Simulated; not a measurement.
# How the atoms sit in ZnO

ZnO, hexagonal, space group P6₃/mmc (No. 194); a = 3.240 Å and c = 6.261 Å. The picture shows the structure after relaxing cell and atoms with PBEsol.

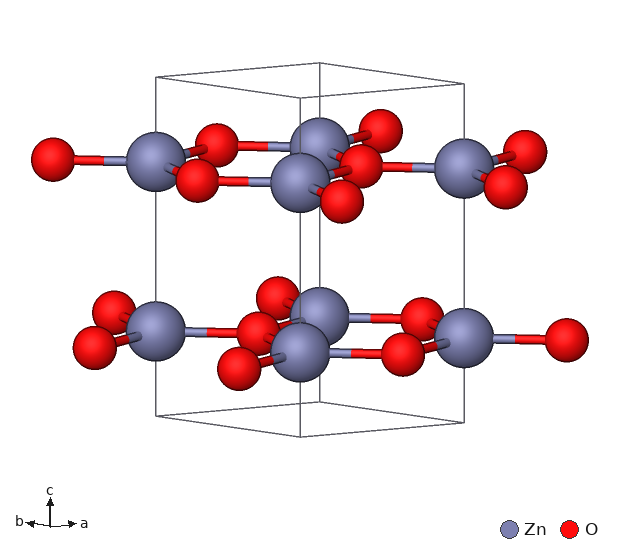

The frame is the conventional cell. Atoms beyond the cell are drawn where they complete the neighbours of those inside.

Each Zn has three O neighbours, 1.87 Å away, in a flat triangle. Each O is bound to three Zn. The bonds drawn link the atoms into layers; none run from one layer to the next.

With 2 formula units in a cell of 56.9 Å³ the density is 4.75 g/cm³. ZnO normally takes another structure (P6₃mc).

The run (cell relaxation, PBEsol, ZnO, 4 atoms, k-mesh 9×9×4, cutoff 600 eV) took 1.5 s on 8 threads of Arm Neoverse V2, shared host.
